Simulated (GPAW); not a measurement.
# How little is enough? Convergence of the optics of SiO2 (Stishovite)

Aim: the k-mesh of the sum at mesh points that the static response and the spectrum of SiO2 (Stishovite) need.

Method: DFT, PBE, plane-wave PAW (GPAW data sets), scalar-relativistic, RPA, optical limit, in GPAW 26.7.0.

### 1. Starting point

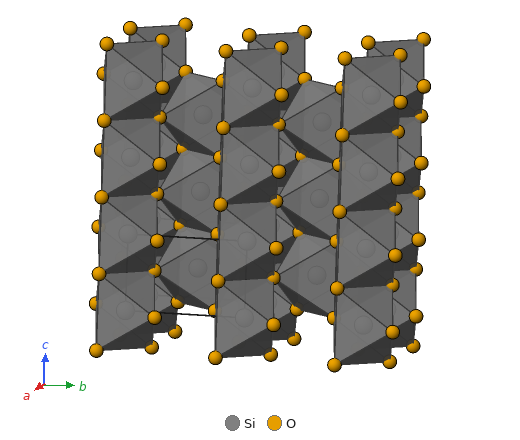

The cell as given, slightly off an axis (silicon grey, oxygen orange). 1×2×3 cells are drawn. Some periodic images of atoms are drawn too.

Coordinates:

```cif
data_structure
_symmetry_space_group_name_H-M 'P4_2/mnm'
_symmetry_Int_Tables_number 136
_cell_length_a 4.1773
_cell_length_b 4.1773
_cell_length_c 2.6652
_cell_angle_alpha 90.000
_cell_angle_beta 90.000
_cell_angle_gamma 90.000
_cell_volume 46.51
loop_
_atom_site_label
_atom_site_type_symbol
_atom_site_symmetry_multiplicity
_atom_site_Wyckoff_symbol
_atom_site_fract_x
_atom_site_fract_y
_atom_site_fract_z
_atom_site_occupancy
Si1 Si 2 a 0.50000 0.50000 0.50000 1
O1 O 4 f 0.80590 0.19410 0.50000 1
```

### 2. Ground state

The self-consistent density comes first; it also tells whether there is a gap, which decides the occupations and the need for a Drude term.

Contents of gs.py:

```python
from ase import Atoms
from ase.dft.bandgap import bandgap
from gpaw import GPAW, PW, FermiDirac

atoms = Atoms(['Si', 'Si', 'O', 'O', 'O', 'O'],
              cell=[[4.177300000000, 0.000000000000, 0.000000000000],
                    [0.000000000000, 4.177300000000, 0.000000000000],
                    [0.000000000000, 0.000000000000, 2.665200000000]],
              scaled_positions=[[0.500000000000, 0.500000000000, 0.500000000000],
                                [0.000000000000, 0.000000000000, 0.000000000000],
                                [0.805900000000, 0.194100000000, 0.500000000000],
                                [0.694100000000, 0.694100000000, 0.000000000000],
                                [0.194100000000, 0.805900000000, 0.500000000000],
                                [0.305900000000, 0.305900000000, 0.000000000000]],
              pbc=[True, True, True])
atoms.calc = GPAW(mode=PW(550), xc='PBE', kpts={'size': (6, 6, 9), 'gamma': True},
                  occupations=FermiDirac(0.05), maxiter=150, txt='gs.txt')
print('energy (eV)', atoms.get_potential_energy())
print('Fermi level (eV)', atoms.calc.get_fermi_level())
print('valence electrons', atoms.calc.get_number_of_electrons())
print('gap (eV)', bandgap(atoms.calc, output=None)[0])
print('direct gap (eV)', bandgap(atoms.calc, direct=True, output=None)[0])
atoms.calc.write('gs.gpw')
```

On the command line:

```sh
$ OMP_NUM_THREADS=1 python gs.py
```

Numbers of over 12 decimals in the logs are rounded to 6 here.

Log:

```text
__  _  _
 | _ |_)|_||  |
 |__||  | ||/\| - 26.7.0

Versions:
  Python: 3.12.14
  ASE:    3.29.0
  Numpy:  2.5.5
  Scipy:  1.18.1
  Libxc:  7.0.0

Input parameters:
  mode=PW(ecut=550.0),
  kpts=MonkhorstPack(size=(6, 6, 9), gamma=True),
  maxiter=150,
  occupations=Occupations(name='fermi-dirac', width=0.05, fixmagmom=False),
  xc=XC(name='PBE')

Diagonalizing LCAO Hamiltonian
Converting LCAO to pw mode
    .---------.
[...]
|          8 |         3.370 |     2.000 |
|          9 |         3.645 |     2.000 |
[...]
|         22 |        23.112 |     0.000 |
|         23 |        23.112 |     0.000 |

Gap: 5.661 eV
Transition (v -> c):
  (s=0, k=0, n=15, [0.00, 0.00, 0.00]) -> (s=0, k=0, n=16, [0.00, 0.00, 0.00])
No difference between direct/indirect transitions

--- standard output ---
energy (eV) -45.967177
Fermi level (eV) 9.854972
valence electrons 32.0
gap (eV) 5.660992
direct gap (eV) 5.660992
[key lines of the parts left out:]
Converged in 8 steps
Free energy:     -45.967177
dipole moment: (-8.902754, -8.902754, -20.595077)  # |e|*Ang
```

Run time: 32 s. Hardware: 1 thread of Arm Neoverse V1, shared host; peak memory 0.19 GiB.

There is a gap, 5.66 eV on this mesh (points off the mesh can give less), so no carriers' term is needed.

### 3. Bands for the response

The response needs many more empty bands than the density does.

Contents of nscf.py:

```python
from ase.dft.bandgap import bandgap
from gpaw import GPAW, FermiDirac

calc = GPAW('gs.gpw').fixed_density(kpts={'size': (8, 8, 12), 'gamma': True}, nbands=49, convergence={'bands': 43},
                                    occupations=FermiDirac(0.001), txt='nscf.txt')
print('gap (eV)', bandgap(calc, output=None)[0])
print('direct gap (eV)', bandgap(calc, direct=True, output=None)[0])
print('top band over the Fermi level (eV)', min(calc.get_eigenvalues(kpt=k)[42] for k in range(len(calc.get_ibz_k_points()))) - calc.get_fermi_level())
calc.write('full.gpw', mode='all')
```

On the command line:

```sh
$ OMP_NUM_THREADS=1 python nscf.py
```

Log:

```text
Diagonalizing LCAO Hamiltonian
Converting LCAO to pw mode
convergence criteria:
- Maximum integral of absolute [eigenst]ate change: 4e-08 eV^2 / valence electron
maximum number of iterations: 150

SCF iterations
|iter     |      energy | eigst |  dens |
|iter:   1||             | +3.35 |       |
|iter:   2||             | +2.15 |       |
|iter:   3||             | +1.12 |       |
[...]
|iter:  11||             | -6.50 |       |
|iter:  12||             | -7.28 |       |
|iter:  13||             | -7.90c|       |
SCF steps: 13
  __  _  _
 | _ |_)|_||  |
 |__||  | ||/\| - 26.7.0

Versions:
  Python: 3.12.14
  ASE:    3.29.0
  Numpy:  2.5.5
  Scipy:  1.18.1
  Libxc:  7.0.0

Input parameters:
  mode=PW(ecut=550.0),
  convergence={'bands': 43},
  gpts=array([24, 24, 15]),
  kpts=MonkhorstPack(size=(8, 8, 12), gamma=True),
  maxiter=150,
  nbands=49,
  occupations=Occupations(name='fermi-dirac', width=0.001, fixmagmom=False),
  parallel={},
  xc=XC(name='PBE')

--- standard output ---
gap (eV) 5.660992
direct gap (eV) 5.660992
top band over the Fermi level (eV) 28.261268
```

Run time: 3.3 min. Hardware: 1 thread; peak memory 0.36 GiB.

### 4. Dielectric function, RPA

Transitions between filled and empty bands, summed over the zone, give the optical response, so mesh, band count and broadening shape it.

The induced potential is part of this response.

Contents of df.py:

```python
from gpaw.response.df import DielectricFunction

df = DielectricFunction('full.gpw', frequencies={'type': 'nonlinear', 'domega0': 0.03, 'omega2': 8},
                        ecut=70,
                        eta=0.12,
                        nbands=43,
                        txt='df.txt')
for direction in ['x', 'z']:
    df.get_dielectric_function(xc='RPA', direction=direction, filename=f'df_{direction}.csv')
```

On the command line:

```sh
$ OMP_NUM_THREADS=1 python df.py
```

Log:

```text
Using integrator: PointIntegrator
NonLinearFrequencyDescriptor(from 0.000 to 57.539 eV, 483 points)
Nonperiodic BCs:  [False False False]
Using integrator: PointIntegrator
NonLinearFrequencyDescriptor(from 0.000 to 57.539 eV, 483 points)
Nonperiodic BCs:  [False False False]

Calculating chi0 body with:
    Ground state adapter containing:
    Number of spins: 1
    Number of kpoints: 768
    Number of irreducible kpoints: 147
    Number of completely occupied states: 16
    Number of partially occupied states: 16

    Linear response parametrization:
    q_c: [0.0, 0.0, 0.0]
[...]
Calculating chi0 optical extensions with:
    Ground state adapter containing:
    Number of spins: 1
    Number of kpoints: 768
    Number of irreducible kpoints: 147
    Number of completely occupied states: 16
    Number of partially occupied states: 16

    Linear response parametrization:
    Number of frequency points: 483
    Planewave cutoff: 70.0
    Number of bands: 43
    Number of planewaves: 67
    Broadening (eta): 0.12
Integrating chi0 head and wings.

Symmetries of q_c:
    Direct symmetries (Uq -> q): 8
    Indirect symmetries (TUq -> q): 0
In total 8 allowed symmetries.

147 groups of equivalent kpoints. 80.859375% reduction.

Integral kind: spectral function wings
```

Wall time 32 s (1 thread); peak memory 0.31 GiB.

Values under the direct gap are tails of Lorentzian lines. Table of Im ε by photon energy; read off at these points:

```
photon energy (eV)    E ∥ x    E ∥ z
              0.00        0        0
              0.50  0.00150  0.00153
              1.00  0.00303  0.00310
              1.50  0.00464  0.00473
              2.00  0.00637  0.00646
              2.50  0.00829  0.00833
              3.00   0.0105   0.0104
              3.50   0.0130   0.0128
              4.00   0.0162   0.0155
              4.50   0.0202   0.0187
              5.00   0.0259   0.0227
              5.50   0.0349   0.0277
              6.00   0.0599   0.0345
              6.50    0.190   0.0454
              7.00    0.425   0.0640
              7.50    0.710    0.142
              8.00    0.677    0.256
              8.50    0.843    0.690
              9.00     1.16     1.19
              9.50     1.98     1.01
             10.00     2.28     1.95
             10.50     2.64     2.80
             11.00     2.14     2.83
             11.50     2.72     4.55
             12.00     3.97     6.16
             12.34     4.50     8.25
             12.42     4.33     8.48
             12.50     4.23     8.16
             13.00     3.93     6.85
             13.50     4.14     5.25
```

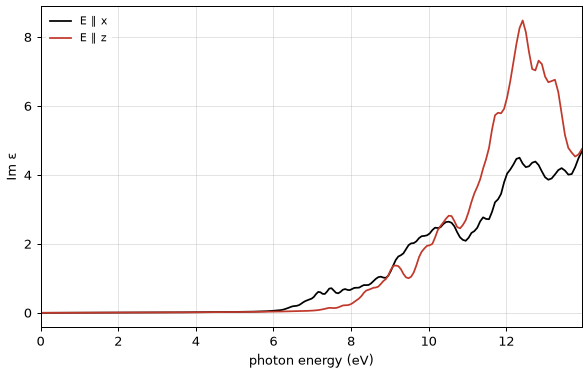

Im ε, plotted against photon energy.

The Im ε (E ∥ x) has a distinct peak at 12.3 eV. 

### 5. K-mesh of the sum at mesh points

A plain sum over mesh points converges slowly, because sharp features of the joint density of states are sampled at few places.

Edit df.py of step 4 so:

```diff
@@ -7,3 +7,3 @@
                         txt='df.txt')
-for direction in ['x', 'z']:
+for direction in ['x']:
     df.get_dielectric_function(xc='RPA', direction=direction, filename=f'df_{direction}.csv')
```

Each run of this series follows a band step on its own mesh, and only the first axis is run.

```
k-mesh of the sum at mesh points  electronic dielectric constant ε∞ along x  against the last (%)  curve against the last (%)     time  memory (GiB)
                           3×3×5                                      3.216                 +0.34                        24.0     22 s          0.29
                           4×4×6                                      3.206                 +0.06                        11.9     47 s          0.29
                           5×5×7                                      3.205                 +0.02                         9.3     57 s          0.29
                           6×6×9                                      3.205                 +0.00                         5.9  1.7 min           0.3
                          7×7×10                                      3.205                 +0.00                         5.4  2.4 min           0.3
                          8×8×12                                      3.204                 +0.00                         4.8  3.8 min          0.31
                          9×9×14                                      3.204                 +0.00                         0.0  5.1 min          0.32
```

The curve's departure is the area between Im ε of a run and of the last, over the area under the last, as far as both reach. Times are for 1 thread of Arm Neoverse V1, shared host, the bands' step included.

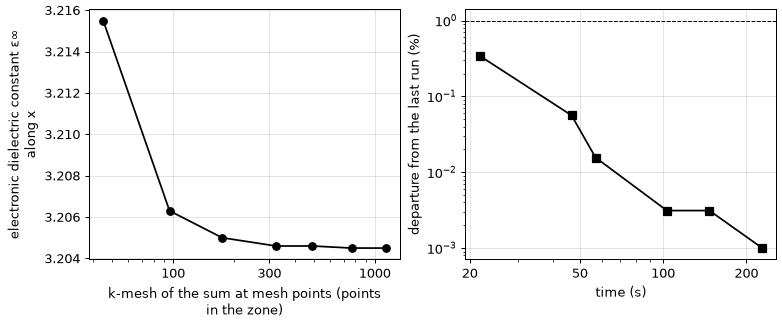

The result against the k-mesh of the sum at mesh points, and its departure from the last run against time; the dashed line marks 1 %.

The Im ε has structure finer than the step of the table below, so its rows give means over 1 eV, whole bins alone (the curve runs from 0 to 14.0 eV). Peaks (eV: height): 3×3×5 6.5: 1.28, 8.5: 1.56, 10.0: 3.67, 11.3: 4.22, 12.4: 5.28; 6×6×9 10.2: 2.95, 12.7: 4.80; 9×9×14 12.3: 4.50.

The runs together. Im ε against photon energy; means over each step:

```
photon energy (eV)    3×3×5    6×6×9   9×9×14
                 1  0.00313  0.00304  0.00304
                 2  0.00662  0.00640  0.00640
                 3   0.0110   0.0105   0.0105
                 4   0.0175   0.0164   0.0163
                 5   0.0311   0.0265   0.0264
                 6    0.250   0.0850   0.0724
                 7    0.329    0.392    0.430
                 8    0.787    0.757    0.717
                 9    0.974     1.21     1.28
                10     2.68     2.45     2.37
                11     2.77     2.32     2.39
                12     3.22     3.77     3.76
                13     4.28     4.13     4.12
```

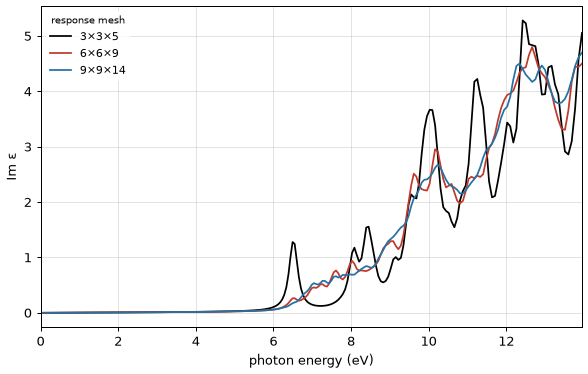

Im ε, plotted against photon energy.

Even the cheapest run, 3×3×5, lies within 1 % of the last. The whole curve is within 5 % from 8×8×12 on.

### 6. Summary of results

| Quantity | Value |
| --- | --- |
| k-mesh of the sum at mesh points | 3×3×5 (3.216, 22 s) |

Settings that hold the static response within 1 %: k-mesh of the sum at mesh points: 3×3×5. The cheapest run is off by 0.3 %. For the whole curve within 5 %: k-mesh of the sum at mesh points: 8×8×12. The other settings weren't varied here. Convergence concerns the numerics only. Excitons and phonon-assisted transitions are missing; PBE gaps are as a rule too small, which pulls the onset down and ε∞ up. The sum runs over mesh points, so small or evenly spaced maxima can still be ripples of the mesh. In this version of GPAW the matrix elements of the optical limit are incomplete, which can lower ε − 1 by up to a tenth where first-row anions or d states rule, and shift it by more in d metals.

[Machine, clock and banner lines and Python warnings are left out of the logs.]

[Logs are printed without paths, hosts, clocks, repeated set-up lines and the standing remarks that a program may print on its own settings, such as how far it seeks lower states.]

[Hosts, paths, dates, database ids (printed as entryN), source tags and the programs' standing remarks are cut or masked in the printed files.]
